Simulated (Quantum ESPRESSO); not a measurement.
# Monolayer GeSe, strain +4 %: surface electronic structure, part 3 of 5

Aim: the bands that angle-resolved photoemission would see on monolayer GeSe, strain +4 %, and the vacuum level.

Quantum ESPRESSO 7.5; DFT, PBEsol, plane waves, ultrasoft GBRV pseudopotentials, scalar-relativistic.

So far, gap on the k-mesh (eV): step 2 (relaxation) 1.54; step 3 (self-consistent run) 1.54.

### Step 5. Projected DOS and spectra

projwfc.x splits the states by atom and shell, which the spectra need, since each shell has its own cross section.

projwfc.in

```
&projwfc
  prefix = 'pes'
  outdir = './tmp'
  filpdos = 'pes'
  ngauss = 0
  degauss = 0.00882
  DeltaE = 0.05
  Emin = -30.61
  Emax = 11.39
/
```

Launch:

```
$ OMP_NUM_THREADS=1 mpirun -n 4 projwfc.x -in projwfc.in > projwfc.out
```

Output:

```text
[banner, memory and clock lines left out]
Program PROJWFC v.7.5 starts

          URL

     ./tmp/pes.save/

     IMPORTANT: XC functional enforced from input :
     Exchange-correlation= PBESOL
                           (   1   4  10   8   0   0   0)
     Any further DFT definition will be discarded
     Please, verify this is what you really want

     negative rho (up, down):  4.023E-04 0.000E+00

     Gaussian broadening (read from input): ngauss,degauss=   0    0.008820

     Calling projwave ....
     one sub-group per band group will be used

     linear algebra parallelized on   4 procs

  Problem Sizes
  natomwfc =           26
  nx       =           13
  nbnd     =           28
  nkstot   =           20
  npwx     =         2432
  nkb      =           72

     Atomic states used for projection
     (read from pseudopotential files):

     state #   1: atom   1 (Ge ), wfc  1 (l=2 m= 1)
     state #   2: atom   1 (Ge ), wfc  1 (l=2 m= 2)
     state #   3: atom   1 (Ge ), wfc  1 (l=2 m= 3)
     state #   4: atom   1 (Ge ), wfc  1 (l=2 m= 4)
     state #   5: atom   1 (Ge ), wfc  1 (l=2 m= 5)
     state #   6: atom   1 (Ge ), wfc  2 (l=0 m= 1)
     state #   7: atom   1 (Ge ), wfc  3 (l=1 m= 1)
     state #   8: atom   1 (Ge ), wfc  3 (l=1 m= 2)
     state #   9: atom   1 (Ge ), wfc  3 (l=1 m= 3)
     state #  10: atom   2 (Se ), wfc  1 (l=0 m= 1)
     state #  11: atom   2 (Se ), wfc  2 (l=1 m= 1)
     state #  12: atom   2 (Se ), wfc  2 (l=1 m= 2)
     state #  13: atom   2 (Se ), wfc  2 (l=1 m= 3)
     state #  14: atom   3 (Se ), wfc  1 (l=0 m= 1)
     state #  15: atom   3 (Se ), wfc  2 (l=1 m= 1)
     state #  16: atom   3 (Se ), wfc  2 (l=1 m= 2)
     state #  17: atom   3 (Se ), wfc  2 (l=1 m= 3)
     state #  18: atom   4 (Ge ), wfc  1 (l=2 m= 1)
     state #  19: atom   4 (Ge ), wfc  1 (l=2 m= 2)
     state #  20: atom   4 (Ge ), wfc  1 (l=2 m= 3)
     state #  21: atom   4 (Ge ), wfc  1 (l=2 m= 4)
     state #  22: atom   4 (Ge ), wfc  1 (l=2 m= 5)
     state #  23: atom   4 (Ge ), wfc  2 (l=0 m= 1)
     state #  24: atom   4 (Ge ), wfc  3 (l=1 m= 1)
     state #  25: atom   4 (Ge ), wfc  3 (l=1 m= 2)
     state #  26: atom   4 (Ge ), wfc  3 (l=1 m= 3)

 k =   0.0000000000  0.0000000000  0.0000000000
==== e(   1) =   -25.83917 eV ====
     psi = 0.454*[#   5]+0.454*[#  22]+0.046*[#   2]+0.046*[#  19]
    |psi|^2 = 1.000
==== e(   2) =   -25.83890 eV ====
     psi = 0.303*[#   4]+0.303*[#  21]+0.105*[#   1]+0.105*[#  18]+0.091*[#   3]
          +0.091*[#  20]
    |psi|^2 = 1.000
==== e(   3) =   -25.83594 eV ====
     psi = 0.441*[#   5]+0.441*[#  22]+0.059*[#   2]+0.059*[#  19]
    |psi|^2 = 1.000
==== e(   4) =   -25.83391 eV ====
     psi = 0.376*[#   4]+0.376*[#  21]+0.066*[#   3]+0.066*[#  20]+0.058*[#   1]
          +0.058*[#  18]
    |psi|^2 = 1.000
==== e(   5) =   -25.81745 eV ====
     psi = 0.298*[#   1]+0.298*[#  18]+0.173*[#   4]+0.173*[#  21]+0.029*[#   3]
          +0.029*[#  20]
    |psi|^2 = 1.000
==== e(   6) =   -25.80970 eV ====
     psi = 0.345*[#   1]+0.345*[#  18]+0.105*[#   4]+0.105*[#  21]+0.050*[#   3]
          +0.050*[#  20]
    |psi|^2 = 1.000
==== e(   7) =   -25.80293 eV ====
     psi = 0.441*[#   2]+0.441*[#  19]+0.059*[#   5]+0.059*[#  22]
    |psi|^2 = 1.000
==== e(   8) =   -25.79918 eV ====
     psi = 0.454*[#   2]+0.454*[#  19]+0.046*[#   5]+0.046*[#  22]
    |psi|^2 = 1.000
==== e(   9) =   -25.79620 eV ====
     psi = 0.379*[#   3]+0.379*[#  20]+0.097*[#   1]+0.097*[#  18]+0.024*[#   4]
          +0.024*[#  21]
    |psi|^2 = 1.000
==== e(  10) =   -25.79179 eV ====
     psi = 0.384*[#   3]+0.384*[#  20]+0.097*[#   1]+0.097*[#  18]+0.019*[#   4]
          +0.019*[#  21]
    |psi|^2 = 1.000
==== e(  11) =   -15.33501 eV ====
     psi = 0.341*[#  10]+0.341*[#  14]+0.120*[#   6]+0.120*[#  23]+0.028*[#   7]
          +0.028*[#  24]+0.007*[#  11]+0.007*[#  15]+0.003*[#   9]+0.003*[#  26]

    |psi|^2 = 0.999
==== e(  12) =   -13.97520 eV ====
     psi = 0.430*[#  10]+0.430*[#  14]+0.030*[#   7]+0.030*[#  24]+0.020*[#   6]
          +0.020*[#  23]+0.017*[#   9]+0.017*[#  26]
    |psi|^2 = 0.998
==== e(  13) =    -9.03022 eV ====
     psi = 0.378*[#   6]+0.378*[#  23]+0.054*[#  11]+0.054*[#  15]+0.044*[#  13]
          +0.044*[#  17]+0.021*[#  10]+0.021*[#  14]
    |psi|^2 = 0.997
==== e(  14) =    -7.20024 eV ====
     psi = 0.260*[#   6]+0.260*[#  23]+0.133*[#  10]+0.133*[#  14]+0.088*[#  11]
          +0.088*[#  15]+0.008*[#  13]+0.008*[#  17]+0.006*[#   7]+0.006*[#  24]
          +0.005*[#   9]+0.005*[#  26]
    |psi|^2 = 0.998
==== e(  15) =    -5.28029 eV ====
     psi = 0.180*[#  11]+0.180*[#  15]+0.159*[#   7]+0.159*[#  24]+0.075*[#   6]
          +0.075*[#  23]+0.063*[#  13]+0.063*[#  17]+0.015*[#   9]+0.015*[#  26]

    |psi|^2 = 0.986
==== e(  16) =    -4.71049 eV ====
     psi = 0.268*[#  13]+0.268*[#  17]+0.148*[#   9]+0.148*[#  26]+0.054*[#  11]
          +0.054*[#  15]+0.016*[#   7]+0.016*[#  24]+0.009*[#   6]+0.009*[#  23]
          +0.001*[#  10]+0.001*[#  14]
    |psi|^2 = 0.992
[...]
psi = 0.337*[#  12]+0.337*[#  16]+0.160*[#   8]+0.160*[#  25]
[...]
psi = 0.399*[#  12]+0.399*[#  16]+0.097*[#   8]+0.097*[#  25]
[...]
psi = 0.326*[#  13]+0.326*[#  17]+0.086*[#   9]+0.086*[#  26]+0.035*[#   6]
          +0.035*[#  23]+0.029*[#  11]+0.029*[#  15]+0.019*[#   7]+0.019*[#  24]

[...]
psi = 0.362*[#  11]+0.362*[#  15]+0.064*[#   6]+0.064*[#  23]+0.047*[#   7]
          +0.047*[#  24]+0.011*[#  13]+0.011*[#  17]+0.008*[#   9]+0.008*[#  26]
          +0.004*[#  10]+0.004*[#  14]
[...]
psi = 0.393*[#   7]+0.393*[#  24]+0.028*[#  10]+0.028*[#  14]+0.022*[#  11]
          +0.022*[#  15]+0.015*[#  13]+0.015*[#  17]+0.014*[#   6]+0.014*[#  23]
          +0.008*[#   9]+0.008*[#  26]
[...]
psi = 0.216*[#   9]+0.216*[#  26]+0.101*[#  13]+0.101*[#  17]+0.008*[#  10]
          +0.008*[#  14]+0.007*[#   6]+0.007*[#  23]
[...]
+0.011*[#  14]+0.008*[#   7]+0.008*[#  24]+0.005*[#   6]+0.005*[#  23]
          +0.001*[#  11]+0.001*[#  15]
[...]
psi = 0.393*[#   8]+0.393*[#  25]+0.097*[#  12]+0.097*[#  16]
[...]
+0.004*[#  26]
[...]
psi = 0.003*[#   7]+0.003*[#  24]
[...]
+0.006*[#  14]+0.005*[#   9]+0.005*[#  26]+0.002*[#   6]+0.002*[#  23]

[...]
psi = 0.331*[#   8]+0.331*[#  25]+0.161*[#  12]+0.161*[#  16]
[...]
k =   0.0000000000  0.1453576686  0.0000000000
[...]
+0.009*[#   6]+0.009*[#  23]+0.003*[#   7]+0.003*[#  24]
[...]
+0.002*[#   9]+0.002*[#  26]+0.001*[#   7]+0.001*[#  24]
[...]
+0.021*[#   7]+0.021*[#  24]+0.018*[#  11]+0.018*[#  15]
[...]
+0.007*[#  11]+0.007*[#  15]+0.005*[#  12]+0.005*[#  16]
[...]
+0.006*[#  26]+0.002*[#   8]+0.002*[#  25]
[...]
+0.003*[#   6]+0.003*[#  23]+0.003*[#   7]+0.003*[#  24]
[...]
psi = 0.003*[#   7]+0.003*[#  24]+0.001*[#  11]+0.001*[#  15]
[...]
k =   0.1250000000  0.1453576686  0.0000000000
[...]
psi = 0.452*[#   5]+0.452*[#  22]+0.045*[#   2]+0.045*[#  19]
[...]
+0.060*[#  18]+0.001*[#   5]+0.001*[#  22]
[...]
+0.032*[#  20]+0.002*[#   2]+0.002*[#  19]
[...]
+0.049*[#  20]+0.001*[#   2]+0.001*[#  19]
[...]
+0.025*[#  21]+0.002*[#   2]+0.002*[#  19]
[...]
+0.020*[#  21]+0.002*[#   2]+0.002*[#  19]
[...]
+0.006*[#   7]+0.006*[#  24]+0.005*[#   9]+0.005*[#  26]
[...]
+0.011*[#   9]+0.011*[#  26]+0.001*[#   8]+0.001*[#  25]
[...]
+0.013*[#  10]+0.013*[#  14]+0.005*[#   7]+0.005*[#  24]
[...]
+0.002*[#  25]+0.002*[#  10]+0.002*[#  14]+0.002*[#  23]
[...]
+0.006*[#   6]+0.006*[#  23]+0.003*[#   8]+0.003*[#  25]
[...]
k =   0.1250000000  0.2907153373  0.0000000000
[...]
+0.036*[#  20]+0.003*[#   2]+0.003*[#  19]
[...]
+0.047*[#  20]+0.003*[#   2]+0.003*[#  19]
[...]
+0.006*[#  18]+0.001*[#   3]+0.001*[#  20]
[...]
+0.006*[#  18]+0.001*[#   3]+0.001*[#  20]
[...]
+0.012*[#  10]+0.012*[#  14]+0.002*[#  12]+0.002*[#  16]
[...]
+0.005*[#  11]+0.005*[#  15]+0.001*[#  10]+0.001*[#  14]
[...]
+0.010*[#  10]+0.010*[#  14]+0.004*[#   8]+0.004*[#  25]
[...]
psi = 0.002*[#  11]+0.002*[#  15]
[...]
k =   0.1250000000 -0.4360730059  0.0000000000
[...]
+0.004*[#   8]+0.004*[#  25]+0.003*[#  11]+0.003*[#  15]
[...]
+0.004*[#   8]+0.004*[#  25]+0.003*[#  11]+0.003*[#  15]
[...]
psi = 0.003*[#   9]+0.003*[#  26]+0.001*[#   7]+0.001*[#  24]
[...]
psi = 0.003*[#   9]+0.003*[#  26]+0.001*[#   7]+0.001*[#  24]
[...]
k =   0.2500000000  0.0000000000  0.0000000000
[...]
k =   0.2500000000  0.1453576686  0.0000000000
[...]
k =   0.2500000000  0.2907153373  0.0000000000
[...]
psi = 0.002*[#   7]+0.002*[#  11]+0.002*[#  15]+0.002*[#  24]
[...]
k =   0.2500000000 -0.4360730059  0.0000000000
[...]
psi = 0.004*[#   8]+0.004*[#  25]+0.002*[#   9]+0.002*[#  26]
[...]
psi = 0.004*[#   8]+0.004*[#  25]+0.002*[#   9]+0.002*[#  26]
[...]
k =   0.3750000000  0.0000000000  0.0000000000
[...]
k =   0.3750000000  0.1453576686  0.0000000000
[...]
+0.004*[#  10]+0.004*[#  14]+0.002*[#   8]+0.002*[#  25]
[...]
psi = 0.001*[#   7]+0.001*[#  11]+0.001*[#  15]+0.001*[#  24]
[...]
k =   0.3750000000  0.2907153373  0.0000000000
[...]
+0.003*[#  11]+0.003*[#  15]+0.003*[#  12]+0.003*[#  16]
[...]
+0.001*[#  11]+0.001*[#  15]
[...]
+0.018*[#  12]+0.018*[#  16]+0.011*[#   6]+0.011*[#  23]
[...]
+0.004*[#  10]+0.004*[#  14]+0.003*[#   7]+0.003*[#  24]
[...]
k =   0.3750000000 -0.4360730059  0.0000000000
[...]
+0.044*[#  20]+0.028*[#   2]+0.028*[#  19]
[...]
+0.044*[#  20]+0.028*[#   2]+0.028*[#  19]
[...]
+0.043*[#  18]+0.002*[#   3]+0.002*[#  20]
[...]
+0.043*[#  18]+0.002*[#   3]+0.002*[#  20]
[...]
+0.029*[#  21]+0.017*[#   2]+0.017*[#  19]
[...]
+0.029*[#  21]+0.017*[#   2]+0.017*[#  19]
[...]
+0.002*[#  11]+0.002*[#  15]
[...]
+0.002*[#  11]+0.002*[#  15]
[...]
k =  -0.5000000000  0.0000000000  0.0000000000
[...]
+0.032*[#  21]+0.001*[#   5]+0.001*[#  22]
[...]
+0.032*[#  21]+0.001*[#   5]+0.001*[#  22]
[...]
+0.002*[#  11]+0.002*[#  15]
[...]
+0.002*[#  11]+0.002*[#  15]
[...]
+0.003*[#  13]+0.003*[#  17]
[...]
+0.003*[#  13]+0.003*[#  17]
[...]
+0.008*[#   7]+0.008*[#  24]+0.008*[#  12]+0.008*[#  16]
[...]
+0.008*[#   7]+0.008*[#  24]+0.008*[#  12]+0.008*[#  16]
[...]
+0.007*[#  14]
[...]
+0.007*[#  14]
[...]
+0.001*[#  26]
[...]
+0.001*[#  26]
[...]
+0.012*[#   6]+0.012*[#  23]+0.002*[#  10]+0.002*[#  14]
[...]
+0.012*[#   6]+0.012*[#  23]+0.002*[#  10]+0.002*[#  14]
[...]
+0.004*[#  16]
[...]
+0.004*[#  16]
[...]
psi = 0.003*[#   8]+0.003*[#  25]
[...]
psi = 0.003*[#   8]+0.003*[#  25]
[...]
k =  -0.5000000000  0.1453576686  0.0000000000
[...]
+0.009*[#  20]+0.008*[#   1]+0.008*[#  18]+0.005*[#   4]+0.005*[#  21]

[...]
+0.056*[#  18]+0.012*[#   5]+0.012*[#  22]+0.008*[#   2]+0.008*[#  19]

    |psi|^2 = 1.000
==== e(   4) =   -25.83071 eV ====
     psi = 0.332*[#   4]+0.332*[#  21]+0.092*[#   3]+0.092*[#  20]+0.056*[#   1]
          +0.056*[#  18]+0.012*[#   5]+0.012*[#  22]+0.008*[#   2]+0.008*[#  19]

    |psi|^2 = 1.000
==== e(   5) =   -25.81294 eV ====
     psi = 0.311*[#   1]+0.311*[#  18]+0.131*[#   4]+0.131*[#  21]+0.043*[#   3]
          +0.043*[#  20]+0.012*[#   2]+0.012*[#  19]+0.002*[#   5]+0.002*[#  22]

    |psi|^2 = 1.000
==== e(   6) =   -25.81294 eV ====
     psi = 0.311*[#   1]+0.311*[#  18]+0.131*[#   4]+0.131*[#  21]+0.043*[#   3]
          +0.043*[#  20]+0.012*[#   2]+0.012*[#  19]+0.002*[#   5]+0.002*[#  22]

    |psi|^2 = 1.000
==== e(   7) =   -25.80271 eV ====
     psi = 0.436*[#   2]+0.436*[#  19]+0.046*[#   5]+0.046*[#  22]+0.016*[#   1]
          +0.016*[#  18]
    |psi|^2 = 1.000
==== e(   8) =   -25.80271 eV ====
     psi = 0.436*[#   2]+0.436*[#  19]+0.046*[#   5]+0.046*[#  22]+0.016*[#   1]
          +0.016*[#  18]
    |psi|^2 = 1.000
==== e(   9) =   -25.79228 eV ====
     psi = 0.355*[#   3]+0.355*[#  20]+0.107*[#   1]+0.107*[#  18]+0.032*[#   4]
          +0.032*[#  21]+0.005*[#   2]+0.005*[#  19]+0.001*[#   5]+0.001*[#  22]

    |psi|^2 = 1.000
==== e(  10) =   -25.79228 eV ====
     psi = 0.355*[#   3]+0.355*[#  20]+0.107*[#   1]+0.107*[#  18]+0.032*[#   4]
          +0.032*[#  21]+0.005*[#   2]+0.005*[#  19]+0.001*[#   5]+0.001*[#  22]

    |psi|^2 = 1.000
==== e(  11) =   -14.15664 eV ====
     psi = 0.394*[#  10]+0.394*[#  14]+0.054*[#   8]+0.054*[#  25]+0.024*[#   6]
          +0.024*[#  23]+0.021*[#   7]+0.021*[#  24]+0.003*[#  12]+0.003*[#  16]
          +0.002*[#  11]+0.002*[#  15]
    |psi|^
```

The job ended after 1.3 s (4 MPI ranks of Arm Neoverse V1, shared host).

Numbers from this step:

```
zero of energy                                 : valence-band maximum
gap from the DOS mesh                          : 1.537 eV
share of occupied states in no projected shell : 0.0032 of the occupied states in the window
```

The DOS has structure finer than the step of the table below, so its rows give means over 2 eV, whole bins alone (the curve runs from -24.5 to 4.97 eV). Peaks (eV: height): total -24.1: 80.8; Se 4p -3.2: 2.7, -2.2: 3.11, -1.8: 2.9, -0.5: 2.57; Ge 4p 2.3: 4.04, 3.1: 3.04, 3.5: 3.63, 3.8: 2.81; Ge 4s -7.6: 3.5, -0.8: 0.73; Se 4s -12.3: 4.92.

DOS against E, zero at the valence-band maximum; means over each step; values in states/eV/cell:

| E (eV) | total | Se 4p | Ge 4p | Ge 4s | Se 4s | Ge 3d |
| --- | --- | --- | --- | --- | --- | --- |
| -16 | 0 | 0 | 0 | 0 | 0 | 0 |
| -14 | 0.500 | 0.0116 | 0.0608 | 0.0852 | 0.342 | 1.5e-4 |
| -12 | 1.50 | 0.0141 | 0.197 | 0.0796 | 1.21 | 0.00153 |
| -10 | 0 | 0 | 0 | 0 | 0 | 0 |
| -8 | 1.52 | 0.398 | 0.0297 | 0.998 | 0.0864 | 1.7e-4 |
| -6 | 0.483 | 0.116 | 0.0103 | 0.262 | 0.0934 | 0 |
| -4 | 1.64 | 0.977 | 0.570 | 0.0658 | 0.0174 | 5.1e-4 |
| -2 | 2.84 | 1.93 | 0.737 | 0.118 | 0.0330 | 9.2e-4 |
| 0 | 1.51 | 0.848 | 0.379 | 0.254 | 0.0156 | 2.4e-4 |
| 2 | 2.05 | 0.381 | 1.38 | 0.0541 | 0.118 | 1.3e-4 |

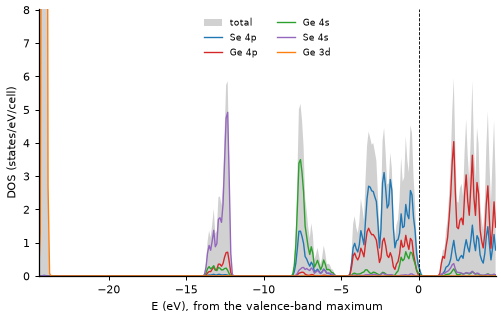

DOS against E. The peaks of deep states run off the scale.

Simulated valence spectra by photon energy, shown to 13 eV, since a deeper line would dwarf them at some energies; the 100 % can be that line's tail at the edge; this run's widths, added to any smearing of the DOS itself: Gaussian 0.3 eV, Lorentzian 0.2 eV plus 0.08 an eV of depth. Table of intensity by binding energy, zero at the valence-band maximum; values in % of the maximum within 13 eV:

```
binding energy (eV)  21.2 eV  60 eV  150 eV  1486.7 eV  9251.7 eV
                 -1     3.09   6.10    9.81       4.52       2.27
                  0     29.6   32.2    31.6       33.3       19.4
                  1     78.7   80.5    72.2       87.4       50.5
                  2     98.2   76.0    72.8       90.2       41.0
                  3     97.8   79.0    76.0       92.8       42.8
                  4     42.0   39.9    41.8       43.5       21.5
                  5     7.61   16.5    21.4       13.3       9.25
                  6     7.93   33.3    33.8       26.2       25.9
                  7     16.4   69.0    59.8       55.8       57.7
                  8     15.0   64.3    57.5       51.0       51.9
                  9     2.87   20.5    28.7       13.5       12.0
                 10     1.23   18.4    29.5       11.3       9.92
                 11    0.733   26.9    38.6       18.2       18.6
                 12        -   71.8    76.4       57.5       68.9
```

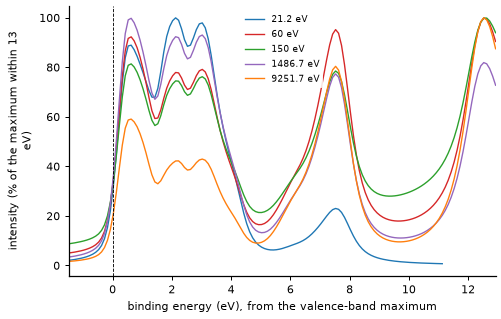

Intensity against binding energy.

Maxima picked by a test of local sharpness, so broad peaks and shoulders can be missing; peaks within 0.45 eV of a curve's cut are left out. Valence peaks, by row:

```
photon energy (eV)  binding energy (eV)  height (% of the maximum within 13 eV)  main shell  its share (%)
              21.2                7.551                                   23.02       Se 4p          96.53
              21.2                3.001                                   98.07       Se 4p          84.87
              21.2                2.151                                     100       Se 4p          88.68
              21.2               0.6011                                   89.19       Se 4p          85.65
                60                12.55                                     100       Se 4s           76.5
                60                7.551                                   95.25       Ge 4s          68.12
                60                3.001                                   79.17       Se 4p          67.01
                60                2.151                                   78.07       Se 4p           72.4
                60               0.6011                                   92.47       Se 4p          52.65
               150                 12.6                                     100       Se 4s           57.8
               150                7.551                                   78.54       Ge 4s           53.7
               150                3.001                                   76.21       Se 4p          60.85
               150                2.151                                   74.66       Se 4p          66.18
               150               0.6011                                   81.51       Se 4p          52.22
              1487                12.55                                   81.96       Se 4s          83.15
              1487                7.551                                   77.35       Ge 4s          62.42
              1487                3.001                                   93.09       Se 4p          72.59
              1487                2.151                                   92.51       Se 4p          77.82
              1487               0.6011                                     100       Se 4p          62.01
              9252                12.55                                     100       Se 4s          92.32
              9252                7.551                                   80.37       Ge 4s             77
              9252                3.001                                   42.94       Se 4p          65.03
              9252                2.201                                   42.33       Se 4p          69.75
              9252               0.6011                                   59.23       Se 4p          43.26
```

(Continued in part 4 of 5.)

[Logs are printed without paths, hosts, clocks, repeated set-up lines and the standing remarks that a program may print on its own settings, such as how far it seeks lower states.]

[Hosts, paths, dates, database ids (printed as entryN), source tags and the programs' standing remarks are cut or masked in the printed files.]

[Maps of the electrostatic potential energy from the unnamed code leave out the sawtooth potential of an applied field or a dipole correction, so their vacuum need not be flat; work functions include it.]
